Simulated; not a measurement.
# HfS2 (layers cut from the bulk crystal): band gap by G0W0 on PBE, part 2 of 2

Aim: the quasiparticle gap of HfS2 (layers cut from the bulk crystal), starting from PBE.

PBE, then G0W0 on it, plane waves, PAW. Known limits of the many-body steps: not at the basis limit; coarse mesh for a sheet; no spin-orbit coupling.

So far. Step 3 (The PBE band structure): The gap is indirect, with the least direct gap 0.86 eV higher.

## Step 4: The quasiparticle correction

G0W0 replaces the xc potential by the self-energy, built once from these orbitals. Only a window of levels is corrected, while the sums run over the empty bands that the input names. This step takes PAW set soft_1 files.

This step: G0W0 on PBE, plane waves, PAW; PAW set soft_1.

Input file input.yaml:

```yaml
crystal:
  lattice:
    - [3.6160526248, 0.0, 0.0]
    - [-1.8080263124, 3.1315934345, 0.0]
    - [0.0, 0.0, 40.6]
  atoms:
    - { symbol: S, position: [0.3333333333, 0.6666666667, 0.3928857554] }
    - { symbol: Hf, position: [0.0, 0.0, 0.4287355543] }
    - { symbol: S, position: [0.6666666667, 0.3333333333, 0.4645152902] }
    - { symbol: S, position: [0.3333333333, 0.6666666667, 0.5354847098] }
    - { symbol: Hf, position: [0.0, 0.0, 0.5712644457] }
    - { symbol: S, position: [0.6666666667, 0.3333333333, 0.6071142446] }
  periodic: [true, true, false]
kpoints:
  mp_grid: { grid: [6, 6, 1] }
hamiltonian:
  xc: pbe
  pseudopotentials: { kind: paw, paw: { folder: soft_1 } }
scf:
  occupations: { method: fixed }
  convergence: { dr2_threshold: 1.0e-10 }
gw:
  n_empty_bands: 369
  ecut_chi: 50.0
  qp_bands: [v2, c2]
  qp_kpoints: band_edges
  screening: { model: contour_deformation }
```

Run with:

```sh
> dft run input.yaml --threads 4 --pin off --max-ram 17510MiB --backend cpu --events-out ev --progress --plain --runs-dir out
```

Numbers of over 12 decimals in the logs are rounded to 6 here.

Output:

```text
[...]
Crystal: 6 atoms, lattice volume = 459.755 Å³
Basis set: ecut = 420 eV, 8871 PW (Γ)
Bands: 46, of which v1, the nominal top of the filled ones, is band 38 counted from 1 (37 counted from 0)
Symmetry: 12 space group operations
[...]
k-points: 7 of 36
[...]
SCF iter   1: F=—  HF=-35063.761707 eV  |F-HF|=—  |Δ(HF+E_count)|=         —  Δρ=2.84e-2  dr2=5.95e0  ethr=3.10e-3  ⟨swp⟩=7.0  Hψ=1551  notcnv=0  defer=39
[...]
SCF iter  14: F=-35062.012522 eV  HF=-35062.012522 eV  |F-HF|=7.28e-11  |Δ(HF+E_count)|=  2.18e-10  Δρ=5.41e-8  dr2=1.82e-11  ethr=1.00e-12  ⟨swp⟩=23.0  Hψ=1868  notcnv=0
SCF 1 converged in 14 iterations: F = -35062.012522 eV  dr2 = 1.82e-11
[...]
G₀W₀ screening: q 1/7
[... further progress lines ...]
SCF converged after 14 iterations
Free energy (F): -35062.012522 eV
[...]
Internal energy: -35062.012522 eV  (E = F + TS)
E sigma→0 (E₀):  -35062.012522 eV
Fermi energy:    -6.319120 eV
[...]
--- Band table (eV; the first three rows and the last of 7) ---
  k-point 0: bands = [... 34 lower, -6.4041, -6.4041, -6.3191, -6.3191, -4.3095, -4.3095, -4.2824, -4.2824, ... 4 higher]
  k-point 1: bands = [... 34 lower, -7.0808, -7.0068, -6.8919, -6.5518, -4.4486, -4.4261, -3.5237, -3.5129, ... 4 higher]
  k-point 2: bands = [... 34 lower, -7.5054, -7.4727, -7.3358, -7.0441, -4.9874, -4.9195, -2.6238, -2.5716, ... 4 higher]
  k-point 6: bands = [... 34 lower, -8.3462, -8.1527, -8.1527, -8.0218, -3.5888, -3.4803, -2.8496, -2.8496, ... 4 higher]
--- G₀W₀: contour deformation, 7 samples at zero and on the imaginary axis and 1 off it, 36 q-points, 369 empty bands' worth ---
  eigenvalues of the whole cell's RPA ε∞ on this k-mesh (on a slab, of 1 + 4πα/V) = 1.2271, 4.1381, 4.1381; static W/v taken at q = 0 is 0.413544
  gw.qp_kpoints: band_edges: 4 of 7 stored k-points solved, in 1 pass; an edge of the gap read off the rows below is read off those points alone
    valence top: of the k-points left out ik 4 came nearest to being solved in a further pass, in band 38 (counted from 1, as in the quasiparticle table): it holds the edge there only if its correction is more favourable than any solved in that band by at least 0.577 eV; those differ by 0.120 eV
    conduction bottom: of the k-points left out ik 5 came nearest to being solved in a further pass, in band 39 (counted from 1, as in the quasiparticle table): it holds the edge there only if its correction is more favourable than any solved in that band by at least 0.886 eV; those differ by 0.141 eV
    ik  band        ε_KS         Σx   Σc(E_QP)       V_xc       Z   E_QP_lin       E_QP  E_QP is
     0    37     -6.3191   -18.6550     2.0290   -16.3851  0.7405    -6.5615    -6.5600  root
     0    38     -6.3191   -18.6550     2.0290   -16.3851  0.7405    -6.5615    -6.5600  root
     0    39     -4.3095   -10.7417    -4.3194   -15.8705  0.7431    -3.4774    -3.5001  root
     0    40     -4.3095   -10.7417    -4.3194   -15.8705  0.7431    -3.4774    -3.5001  root
     1    37     -6.8919   -18.1708     1.9742   -15.9265  0.7360    -7.1640    -7.1620  root
     1    38     -6.5518   -18.1257     2.1944   -15.6512  0.7324    -6.8340    -6.8318  root
     1    39     -4.4486   -10.4594    -4.0809   -15.2940  0.7449    -3.6759    -3.6949  root
     1    40     -4.4261   -10.4575    -4.1136   -15.3285  0.7436    -3.6492    -3.6687  root
     2    37     -7.3358   -18.4048     2.3248   -15.7401  0.7307    -7.6794    -7.6756  root
     2    38     -7.0441   -18.1674     2.3665   -15.4879  0.7257    -7.3602    -7.3572  root
     2    39     -4.9874   -10.0677    -3.7998   -14.5542  0.7489    -4.2867    -4.3006  root
     2    40     -4.9195   -10.2433    -3.7498   -14.6912  0.7477    -4.2068    -4.2213  root
     3    37     -7.3707   -18.1402     2.4948   -15.2915  0.7220    -7.7290    -7.7247  root
     3    38     -7.3349   -18.6629     2.4859   -15.8163  0.7306    -7.6999    -7.6956  root
     3    39     -5.1826   -10.2198    -3.6172   -14.5053  0.7489    -4.5017    -4.5143  root
     3    40     -5.1087   -10.3727    -3.5800   -14.6344  0.7478    -4.4137    -4.4270  root
```

The job ended after 2.3 min (4 threads of Arm Neoverse V2, shared host; peak memory 2.9 GiB; 9 min of CPU time).

This step gave:

```yaml
bands_summed: 407
plane_waves_in_the_screening_matrix: 359
q_points_in_the_mesh: 36
g0w0_gap_on_the_mesh: 2.046 eV
k_of_the_valence_top: 0, 0, 0
k_of_the_conduction_bottom: 0, -0.5, 0
starting_gap_on_the_mesh: 1.136 eV
z_at_the_valence_top: 0.7405
z_at_the_conduction_bottom: 0.7489
least_direct_g0w0_gap_on_the_computed_points: 3.057 eV
```

The gap on the mesh goes from 1.14 eV to 2.05 eV, a correction of +0.91 eV. Between the two edge states, bare exchange in place of the xc potential would open the gap by 6.56 eV, and correlation takes back 5.65 eV.

Limits: finite bands, cutoff and mesh; coarse mesh for a sheet; no spin-orbit coupling. v1 is the top filled band, c1 the lowest empty one. The levels before and after the correction (eV, zero at the valence-band top of each column):

```csv
,conduction bottom,valence top
Kohn-Sham,1.14,0.00
G0W0,2.05,0.00
```

```csv
,level,occupation,energy (eV)
Kohn-Sham,Γ v2-v1,2,0.000
Kohn-Sham,Γ c1-c2,0,2.010
Kohn-Sham,(0 -0.5 0) v2,2,-1.052
Kohn-Sham,(0 -0.5 0) v1,2,-1.016
Kohn-Sham,(0 -0.5 0) c1,0,1.136
Kohn-Sham,(0 -0.5 0) c2,0,1.210
G0W0,Γ v2-v1,2,0.000
G0W0,Γ c1-c2,0,3.060
G0W0,(0 -0.5 0) v2,2,-1.165
G0W0,(0 -0.5 0) v1,2,-1.136
G0W0,(0 -0.5 0) c1,0,2.046
G0W0,(0 -0.5 0) c2,0,2.133
```

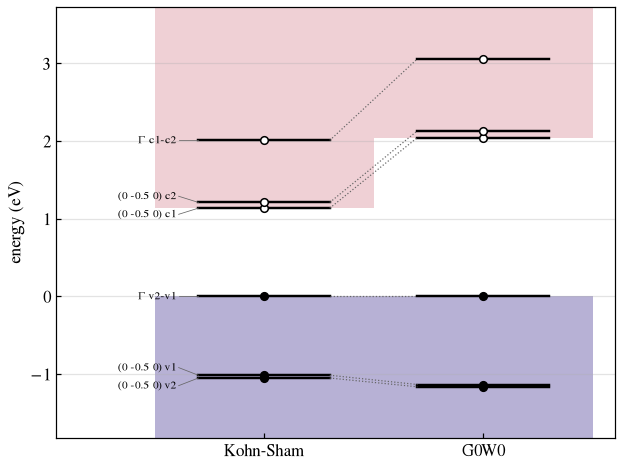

Levels before and after the correction. Shaded: valence and conduction bands. Filled marks are occupied levels, open marks empty ones.

The parts of the quasiparticle energy at the two band edges (eV; QP = start + Σx + Σc − Vxc):

```csv
run,edge,start,Σx,Σc,Vxc,Z,QP
G0W0,valence top,-6.32,-18.66,2.03,-16.39,0.74,-6.56
G0W0,conduction bottom,-5.18,-10.22,-3.62,-14.51,0.75,-4.51
```

## Step 5: Spin-orbit coupling

The many-body steps leave out spin-orbit coupling, so its effect is taken from a two-component run, with twice the bands.

This step: DFT, PBE with spin-orbit coupling, plane waves, PAW; PAW set soft_1.

Edit input.yaml of step 4 so:

```diff
@@ -15,13 +15,21 @@
   mp_grid: { grid: [6, 6, 1] }
+  band_path:
+    path:
+      - [0.0, 0.0, 0.0]
+      - [0.5, 0.0, 0.0]
+      - [0.3333333333, 0.3333333333, 0.0]
+      - [0.25, 0.0, 0.0]
+    npoints: 1
 hamiltonian:
   xc: pbe
-  pseudopotentials: { kind: paw, paw: { folder: soft_1 } }
+  pseudopotentials: { kind: paw_fr, paw: { folder: soft_1 } }
 scf:
-  occupations: { method: fixed }
-  convergence: { dr2_threshold: 1.0e-10 }
-gw:
-  n_empty_bands: 369
-  ecut_chi: 50.0
-  qp_bands: [v2, c2]
-  qp_kpoints: band_edges
-  screening: { model: contour_deformation }
+  occupations: { method: fermi_dirac, width: 0.02 }
+  n_extra_bands: 12
+magnetization:
+  noncollinear: true
+  spin_orbit: true
+output:
+  eigenvalues: true
+  forces: true
+  stress: true
```

Output:

```text
[...]
non-collinear run that drives no moment, with spin-orbit: no starting moment large enough to seed its density (crystal.atoms[].spin), no starting occupations that ask for one, no magnetisation constraint and no magnetic field, so the semilocal B_xc is pinned to zero
Crystal: 6 atoms, lattice volume = 459.755 Å³
Basis set: ecut = 420 eV, 8871 PW (Γ), exchange–correlation on 50×50×576 points (8 copies of the dense FFT grid, shifted against one another)
Bands: 88, of which v1, the nominal top of the filled ones, is band 76 counted from 1 (75 counted from 0)
Symmetry: 12 space group operations + 12 with time reversal
[...]
k-points: 7 of 36
Projection manifold: j_resolved (fully-relativistic pseudo-atomic orbitals)
[...]
SCF iter   1: F=—  HF=-35101.047924 eV  |F-HF|=—  |Δ(HF+E_count)|=         —  Δρ=2.85e-2  dr2=5.94e0  dr2_m=0.00e0 (ungated)  ethr=3.10e-3  |M|=0.00e0 ∫|m|=0.00e0 μB  |m|>n=0.0e0 m-floor=0.0e0 τ_xc=0.0e0  β_m=0.30  ⟨swp⟩=11.6  Hψ=2090  notcnv=0
[...]
spin=Noncollinear: Resta preconditioning applied to the charge; magnetization (m_x, m_y, m_z) channels mix plain (no charge-response kernel on spin).
SCF iter   2: F=—  HF=-35099.689837 eV  |F-HF|=—  |Δ(HF+E_count)|=    1.36e0  Δρ=1.60e-2  dr2=1.51e0  dr2_m=0.00e0 (ungated)  ethr=3.10e-3  |M|=0.00e0 ∫|m|=0.00e0 μB  |m|>n=0.0e0 m-floor=0.0e0 τ_xc=0.0e0  β_m=0.44  ⟨swp⟩=4.9  Hψ=672  notcnv=0  defer=48
[...]
SCF iter  11: F=-35099.322167 eV  HF=-35099.322167 eV  |F-HF|=1.10e-8  |Δ(HF+E_count)|=   9.65e-9  Δρ=1.16e-6  dr2=1.30e-8  dr2_m=0.00e0 (ungated)  ethr=1.32e-10  |M|=0.00e0 ∫|m|=0.00e0 μB  |m|>n=0.0e0 m-floor=0.0e0 τ_xc=0.0e0  ⟨swp⟩=21.6  Hψ=2105  notcnv=0
SCF 1 converged in 11 iterations: F = -35099.322167 eV  dr2 = 1.30e-8
[...]
SCF converged after 11 iterations
Magnetization: |M| = 0.0000 μB,  M = (+0.0000, +0.0000, +0.0000) μB
Absolute magnetization: 0.0000 μB (∫|m|)
  site 0: m = (+0.0000, +0.0000, +0.0000) μB, |m| = 0.0000 μB  (R = 1.05 Å)
  site 1: m = (+0.0000, +0.0000, +0.0000) μB, |m| = 0.0000 μB  (R = 1.05 Å)
  site 2: m = (+0.0000, +0.0000, +0.0000) μB, |m| = 0.0000 μB  (R = 1.05 Å)
  site 3: m = (+0.0000, +0.0000, +0.0000) μB, |m| = 0.0000 μB  (R = 1.05 Å)
  site 4: m = (+0.0000, +0.0000, +0.0000) μB, |m| = 0.0000 μB  (R = 1.05 Å)
  site 5: m = (+0.0000, +0.0000, +0.0000) μB, |m| = 0.0000 μB  (R = 1.05 Å)
Free energy (F): -35099.322167 eV
[...]
Internal energy: -35099.322167 eV  (E = F + TS)
E sigma→0 (E₀):  -35099.322167 eV
Fermi energy:    -5.724759 eV
[...]
--- Forces (eV/Å), atoms counted from 1 ---
  atom   1  S      0.00000000    -0.00000000    -0.07070851
  atom   2  Hf    -0.00000000    -0.00000000    -0.07467825
  atom   3  S      0.00000000     0.00000000    -0.04366415
  atom   4  S     -0.00000000    -0.00000000     0.04366415
  atom   5  Hf     0.00000000     0.00000000     0.07467825
  atom   6  S      0.00000000     0.00000000     0.07070851
  max |Σ_I F_I| component: 0.00e0 eV/Å
--- 2D stress c σ (N/m, compression-positive) ---
        2.385231      -0.000000       0.000000
       -0.000000       2.385231       0.000000
        0.000000       0.000000       0.000000
  P = ½ c Tr σ = 2.3852 N/m
--- Band table (eV; the first three rows and the last of 7) ---
  k-point 0: bands = [... 72 lower, -6.3379, -6.3379, -6.2506, -6.2506, -4.3233, -4.3233, -4.3103, -4.3103, ... 8 higher]
  k-point 1: bands = [... 72 lower, -6.8906, -6.8906, -6.5417, -6.5417, -4.4458, -4.4458, -4.4242, -4.4242, ... 8 higher]
  k-point 2: bands = [... 72 lower, -7.3514, -7.3514, -7.0217, -7.0217, -4.9809, -4.9809, -4.9135, -4.9135, ... 8 higher]
  k-point 6: bands = [... 72 lower, -8.1477, -8.1477, -8.0009, -8.0009, -3.5915, -3.5915, -3.4886, -3.4886, ... 8 higher]
```

The job ended after 31 s (4 threads; peak memory 2.5 GiB).

This step gave:

```
gap                             : 1.074 eV
valence top at                  : Γ
conduction bottom at            : M
least direct gap                : 1.927 eV
cell height                     : 40.6 Å
thickness between outer atoms   : 8.698 Å
ionisation potential (top face) : 6.251 eV
electron affinity (top face)    : 5.177 eV
```

The gap stands −0.06 eV against PBE.

With spin-orbit coupling the PBE gap goes from 1.136 eV to 1.074 eV, a change of −0.063 eV, read at the same corners and edge points and on the mesh. Added to the G0W0 gap, 2.046 eV, it gives 1.983 eV.

## Step 6: What came out

```json
{"PBE gap": "1.14 eV, indirect", "G0W0 gap on the mesh": "2.05 eV, from k = Γ to k = (0.000, -0.500, 0.000)", "with the spin-orbit change": "1.98 eV", "GW settings": "6×6×1 mesh, 369 empty bands, screening to 50 eV, PAW set soft_1 files", "known limits": "not at the basis limit; coarse mesh for a sheet"}
```

**Reading.** The correction moves the gap on the mesh from 1.14 eV to 2.05 eV (+0.91 eV): the valence edge shifts by −0.24 eV and the conduction edge by +0.67 eV on the run's own scale; in a sheet such absolute shifts are far from their band limit. Z is 0.74 and 0.75 at the edges, as usual for well-defined quasiparticles. The GW step took 2.3 min, about 22 times the 6.3 s of the PBE step. The run is at finite bands, cutoff and mesh; with a second rung (192 bands and 28 eV gave 2.03 eV, 407 bands and 50 eV 2.05 eV), a line in one over the bands estimates the limit at 2.06 eV on this mesh. The mesh in the plane is coarse for a sheet; gap and any exciton binding can still move on denser ones.

[Paths, hosts, dates, memory and timing lines, banners, echoed tables and standing remarks are left out of the program output.]

[Logs are printed without paths, hosts, clocks, repeated set-up lines and the standing remarks that a program may print on its own settings, such as how far it seeks lower states.]

[Runs of the session that timed out or met a known fault of the program may be left out.]

[Cells called generated may have been cut or substituted from an entry of the Crystallography Open Database or the Materials Project.]

[Hosts, paths, dates, database ids (printed as entryN), source tags and the programs' standing remarks are cut or masked in the printed files.]
